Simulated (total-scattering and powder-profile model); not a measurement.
# Reading crystallite size from peak widths: Ba₂CoSi₂O₇

Ba₂CoSi₂O₇ (space group C2/c, No. 15), a = 8.450 Å, b = 10.729 Å, c = 8.474 Å and β = 111.4°. The lines were simulated for X-rays of 0.3542 Å with everything equal but the crystallites: large ones, ones of 100 nm and 8 nm, and ones with a microstrain of 0.2 %. The left panel shows the shape that the simulation gives one line, without its neighbours; the right one shows the widths of all lines.

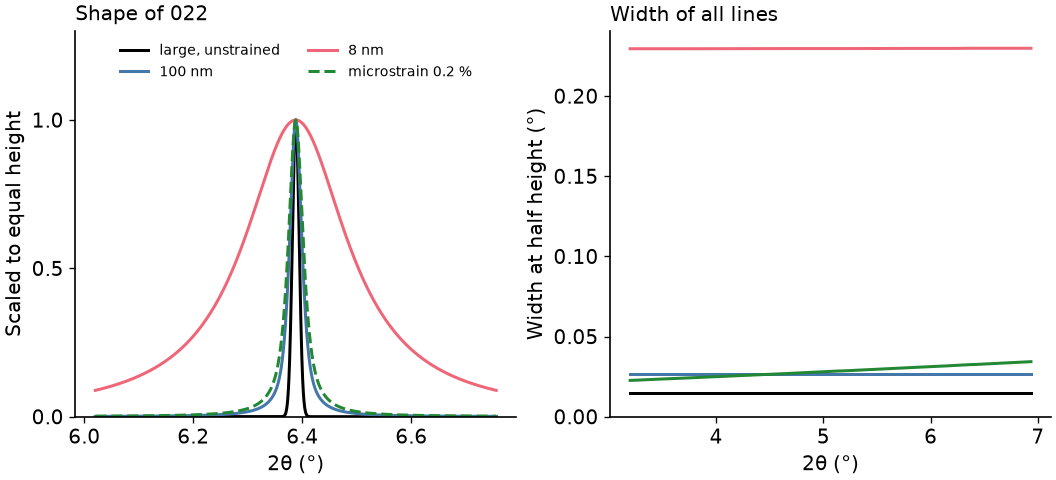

(022) at 6.4° is 0.015° wide for large, unstrained crystallites, which is the instrument's share, and 0.230° for crystallites of 8 nm. Scherrer's formula D = 0.9λ/(β cos θ), with the difference of 0.215° as β, gives 8.5 nm, close to the 8 nm put in. Microstrain, a spread of the lattice constants, broadens lines by 4ε tan θ and so acts most at high angles, while the size broadens them by 1/cos θ, nearly evenly at low angles. That difference tells the two apart.
